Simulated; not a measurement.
# CHSi₂ (doublet): correlated methods under varied settings

Aim: run CHSi₂ (doublet) at one geometry under a spread of methods and options, and see what each costs and gives.

The runs use an electronic-structure code, Gaussian basis; the settings change from run to run.

16 further runs of the same task are left out: 8 that didn't finish, 8 set aside as unsound or not needed. Runs told in other sessions of the task aren't counted.

## 1. What is computed

The geometry is a PBE0/def2-TZVP stationary point (not a proven minimum).

4 atoms, charge 0, spin multiplicity 2.

Atoms are counted from 1 here; the program's logs count them from 0.

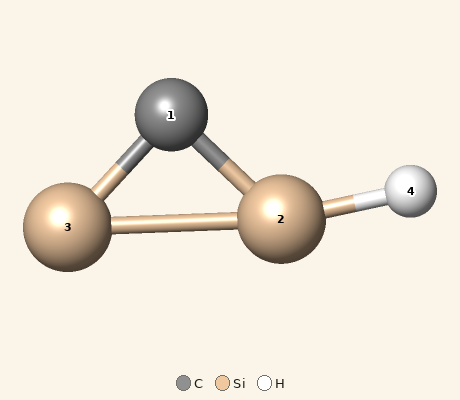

The geometry (carbon grey, silicon light orange, hydrogen white); atoms are numbered from 1 in the order of the file.

## 2. BCCD(T) on ROHF/cc-pVDZ

Contents of in.yaml:

```yaml
crystal:
  periodic: [false, false, false]
  atoms:
    - {symbol: C, position_ang: [0.000000, -1.019685, -0.022090]}
    - {symbol: Si, position_ang: [0.000000, 0.224506, 1.173019]}
    - {symbol: Si, position_ang: [0.000000, 0.212592, -1.258864]}
    - {symbol: H, position_ang: [0.000000, -0.028750, 2.655246]}
basis:
  gaussian: {orbitals: cc-pVDZ}
magnetization: {spin_polarized: false, initial_magnetization: 1}
correlation: {method: bccd_t, electrons: valence}
output: {forces: true}
```

Launch:

```
$ dft run in.yaml --threads 1 --pin off --events-out ev --progress --plain --max-ram 2393MiB
```

What it wrote, shortened:

```text
Functional definition: HF
  name "HF"
  cite "Fock, Z. Phys. 61, 126 (1930) doi:10.1007/BF01340294"
  parent pbe
[...]
545 factors; integrals over basis functions are off by at most 1.1e-3 eV
[...]
mean field -16766.06772864 eV, -616.1416245785 hartree, gradient 2.9e-6 eV, S^2 0.750000; 13 other end points of the search recorded, 0 dependent functions left out
[...]
determinant -16766.06772864 eV, -616.1416245785 hartree, with singles and doubles -16774.82155589 eV, -616.4633217965 hartree
determinant -16763.73931567 eV, -616.0560569802 hartree, with singles and doubles -16772.80973604 eV, -616.3893887807 hartree
determinant -16763.70278538 eV, -616.0547145169 hartree, with singles and doubles -16771.87799323 eV, -616.3551478641 hartree
determinant -16763.46503936 eV, -616.0459775119 hartree, with singles and doubles -16772.39107897 eV, -616.3740034173 hartree
determinant -16762.88721267 eV, -616.0247427725 hartree, with singles and doubles -16772.19623960 eV, -616.3668432024 hartree
11 core orbitals not correlated: weight in the atoms' cores, before any rotation towards them, 1.000 or more for the frozen orbitals, at most 0.000 for the correlated occupied ones
reference -16766.06772864 eV, -616.1416245785 hartree; 7, 6 occupied and 37, 38 virtual orbitals, 545 factors
second order -7.78445922 eV of doubles, -0.14057682 eV of singles
cycle   1  -8.73354434 eV  change    2.0e-2 eV  update   2.2e-2
[...]
cycle  19  -8.74264028 eV  change    2.1e-7 eV  update   3.0e-7
perturbative correction -0.53120921 eV, -0.0195215785 hartree
[...]
Total energy: -16775.34157812 eV, -616.4824322611 hartree
Atom 0 at     0.000000    -1.019685    -0.022090 Å, force    -0.000000    -1.311920    -0.143973 eV/Å
Atom 1 at     0.000000     0.224506     1.173019 Å, force     0.000000     0.784457     1.057161 eV/Å
Atom 2 at     0.000000     0.212592    -1.258864 Å, force     0.000000     0.562188    -1.082106 eV/Å
Atom 3 at     0.000000    -0.028750     2.655246 Å, force     0.000000    -0.034725     0.168919 eV/Å
Dipole moment:    -0.000000     0.234097     0.073478 e Å
```

Wall time 15 s (1 thread of Arm Neoverse V2, shared host); peak memory 0.26 GiB.

From the report: correlation -9.2738 eV; largest double amplitude 0.08.

## 3. BCCD on ROHF/cc-pVDZ

Edit in.yaml of step 2 so:

```diff
@@ -10,3 +10,3 @@
 magnetization: {spin_polarized: false, initial_magnetization: 1}
-correlation: {method: bccd_t, electrons: valence}
-output: {forces: true}
+correlation: {method: bccd, electrons: valence}
+accuracy: high
```

The command is unchanged.

What it wrote, shortened:

```text
Functional definition: HF
  name "HF"
  cite "Fock, Z. Phys. 61, 126 (1930) doi:10.1007/BF01340294"
  parent pbe
[...]
1196 factors; integrals over basis functions are off by at most 3.5e-9 eV
[...]
mean field -16766.06781117 eV, -616.1416276117 hartree, gradient 2.4e-8 eV, S^2 0.750000; 13 other end points of the search recorded, 0 dependent functions left out
[...]
determinant -16766.06781117 eV, -616.1416276117 hartree, with singles and doubles -16774.82164584 eV, -616.4633251022 hartree
determinant -16763.73940282 eV, -616.0560601830 hartree, with singles and doubles -16772.80982519 eV, -616.3893920568 hartree
determinant -16763.70287222 eV, -616.0547177082 hartree, with singles and doubles -16771.87809124 eV, -616.3551514658 hartree
determinant -16763.46512754 eV, -616.0459807524 hartree, with singles and doubles -16772.39117331 eV, -616.3740068843 hartree
determinant -16762.88729618 eV, -616.0247458414 hartree, with singles and doubles -16772.19633417 eV, -616.3668466778 hartree
11 core orbitals not correlated: weight in the atoms' cores, before any rotation towards them, 1.000 or more for the frozen orbitals, at most 0.000 for the correlated occupied ones
reference -16766.06781117 eV, -616.1416276117 hartree; 7, 6 occupied and 37, 38 virtual orbitals, 1196 factors
second order -7.78450793 eV of doubles, -0.14057832 eV of singles
cycle   1  -8.73355153 eV  change    2.0e-2 eV  update   2.2e-2
[...]
cycle  31  -8.74264686 eV  change   7.9e-10 eV  update   1.1e-9
Total energy: -16774.81045803 eV, -616.4629139577 hartree
```

It took 18 s on 1 thread of Arm Neoverse V2, shared host; peak memory 0.27 GiB.

From the report: correlation -8.7426 eV; largest double amplitude 0.08.

## 4. BCCD on UHF/6-31G

Edit in.yaml of step 3 so:

```diff
@@ -8,5 +8,6 @@
 basis:
-  gaussian: {orbitals: cc-pVDZ}
-magnetization: {spin_polarized: false, initial_magnetization: 1}
-correlation: {method: bccd, electrons: valence}
+  gaussian: {orbitals: 6-31G}
+magnetization: {spin_polarized: true, initial_magnetization: 1}
+correlation: {method: bccd, electrons: outside_noble_gas, diis_vectors: 1}
 accuracy: high
+output: {forces: true}
```

The command is unchanged.

What it wrote, shortened:

```text
Functional definition: HF
  name "HF"
  cite "Fock, Z. Phys. 61, 126 (1930) doi:10.1007/BF01340294"
  parent pbe
[...]
851 factors; integrals over basis functions are off by at most 3.4e-9 eV
[...]
mean field -16763.01976308 eV, -616.0296139104 hartree, gradient 3.5e-8 eV, S^2 0.913167; 5 other end points of the search recorded, 0 dependent functions left out
determinant -16763.01976308 eV, -616.0296139104 hartree, with singles and doubles -16768.40280202 eV, -616.2274369424 hartree
determinant -16760.87172060 eV, -615.9506748051 hartree, with singles and doubles -16765.73938484 eV, -616.1295581666 hartree
determinant -16760.57446781 eV, -615.9397509665 hartree, with singles and doubles -16766.52946232 eV, -616.1585929783 hartree
determinant -16759.89133819 eV, -615.9146464160 hartree, with singles and doubles -16765.29207766 eV, -616.1131199308 hartree
11 core orbitals not correlated: weight in the atoms' cores, before any rotation towards them, 1.000 or more for the frozen orbitals, at most 0.000 for the correlated occupied ones
reference -16763.01976308 eV, -616.0296139104 hartree; 7, 6 occupied and 19, 20 virtual orbitals, 851 factors
second order -4.59956569 eV of doubles, -0.00000000 eV of singles
cycle   1  -5.33672067 eV  change    4.6e-2 eV  update   2.0e-2
[...]
cycle  64  -5.34461629 eV  change   2.7e-10 eV  update  7.1e-10
WARN: the results are in doubt because among natural orbitals full CI differs from the method by -0.099 eV
[...]
Total energy: -16768.36437937 eV, -616.2260249362 hartree
Atom 0 at     0.000000    -1.019685    -0.022090 Å, force    -0.000000    -2.834938     0.050819 eV/Å
Atom 1 at     0.000000     0.224506     1.173019 Å, force     0.000000     1.458157     2.109642 eV/Å
Atom 2 at     0.000000     0.212592    -1.258864 Å, force     0.000000     1.419444    -2.531745 eV/Å
Atom 3 at     0.000000    -0.028750     2.655246 Å, force    -0.000000    -0.042662     0.371284 eV/Å
Dipole moment:    -0.000000     0.180485     0.100903 e Å
In doubt: among natural orbitals full CI differs from the method by -0.099 eV
```

Wall time 7.5 s (1 thread of Arm Neoverse V2, shared host).

From the report: ⟨S²⟩ of the determinant 0.913 (pure doublet: 0.75); correlation -5.3446 eV; largest double amplitude 0.09. The program marks this result as in doubt; its last lines say why.

## 5. CCSDT(Q) on ROHF/6-31G

Edit in.yaml of step 4 so:

```diff
@@ -9,5 +9,5 @@
   gaussian: {orbitals: 6-31G}
-magnetization: {spin_polarized: true, initial_magnetization: 1}
-correlation: {method: bccd, electrons: outside_noble_gas, diis_vectors: 1}
-accuracy: high
+magnetization: {spin_polarized: false, initial_magnetization: 1}
+correlation: {method: ccsdt_q, electrons: outside_noble_gas}
+scf: {lower_state_search: full}
 output: {forces: true}
```

Launched as before.

What it wrote, shortened:

```text
Functional definition: HF
  name "HF"
  cite "Fock, Z. Phys. 61, 126 (1930) doi:10.1007/BF01340294"
  parent pbe
[...]
801 factors; integrals over basis functions are off by at most 6.4e-8 eV
[...]
mean field -16762.76928092 eV, -616.0204088606 hartree, gradient 2.3e-6 eV, S^2 0.750000; 13 other end points of the search recorded, 0 dependent functions left out
[...]
determinant -16762.76928092 eV, -616.0204088606 hartree, with singles and doubles -16768.38703786 eV, -616.2268576205 hartree
determinant -16760.41845494 eV, -615.9340175996 hartree, with singles and doubles -16766.66437722 eV, -616.1635510095 hartree
determinant -16759.95521276 eV, -615.9169937634 hartree, with singles and doubles -16765.02229690 eV, -616.1032056707 hartree
determinant -16759.57086065 eV, -615.9028690837 hartree, with singles and doubles -16765.94258960 eV, -616.1370258036 hartree
[...]
11 core orbitals not correlated: weight in the atoms' cores, before any rotation towards them, 1.000 or more for the frozen orbitals, at most 0.000 for the correlated occupied ones
reference -16762.76928092 eV, -616.0204088606 hartree; 7, 6 occupied and 19, 20 virtual orbitals, 801 factors
second order -4.82892496 eV of doubles, -0.07383313 eV of singles
cycle   1  -5.12734462 eV  change   -2.2e-1 eV  update   1.3e-1
[...]
cycle  21  -5.96369838 eV  change   -7.5e-7 eV  update   1.2e-6
perturbative correction -0.02835341 eV, -0.0010419684 hartree
[...]
Total energy: -16768.76133270 eV, -616.2406127022 hartree
Atom 0 at     0.000000    -1.019685    -0.022090 Å, force    -0.000000    -3.056289     0.011365 eV/Å
Atom 1 at     0.000000     0.224506     1.173019 Å, force     0.000000     1.600517     2.317171 eV/Å
Atom 2 at     0.000000     0.212592    -1.258864 Å, force    -0.000000     1.508804    -2.779536 eV/Å
Atom 3 at     0.000000    -0.028750     2.655246 Å, force    -0.000000    -0.053032     0.451000 eV/Å
Dipole moment:     0.000000     0.178187     0.105131 e Å
```

Wall time 78 s (1 thread of Arm Neoverse V2, shared host); peak memory 1.1 GiB.

From the report: correlation -5.9921 eV; T1 0.054; largest double amplitude 0.11.

## 6. The runs in one table

Where basis and cores are those of an earlier UCCSDT(Q)/cc-pVDZ run (-16775.4248 eV), and the records show the same count of frozen orbitals and kind of state, the miss against it is given; a blank cell means that this couldn't be shown. † marks a result that the program doubts.

| level | correlated | functions | energy (eV) | from UCCSDT(Q) (meV) | time |
| --- | --- | --- | --- | --- | --- |
| BCCD(T) on ROHF/cc-pVDZ | valence | 55 | -16775.3416 | 83.3 | 15 s |
| BCCD on ROHF/cc-pVDZ | valence | 55 | -16774.8105 | 614.4 | 18 s |
| BCCD on UHF/6-31G † | outside noble gas | 37 | -16768.3644 |  | 7.5 s |
| CCSDT(Q) on ROHF/6-31G | outside noble gas | 37 | -16768.7613 |  | 78 s |

## 7. Results

```
quantity                         value
    runs                             4
quickest    BCCD on UHF/6-31G †, 7.5 s
 slowest  CCSDT(Q) on ROHF/6-31G, 78 s
```

**Reading.** Total energies in different bases, with other cores or another treatment of relativity can't be set against each other. CCSDT(Q) on ROHF/6-31G took 10 times as long as BCCD on UHF/6-31G †; the jobs differ in more than the method. Among the correlated runs with a miss given, it spans +83 to +614 meV.
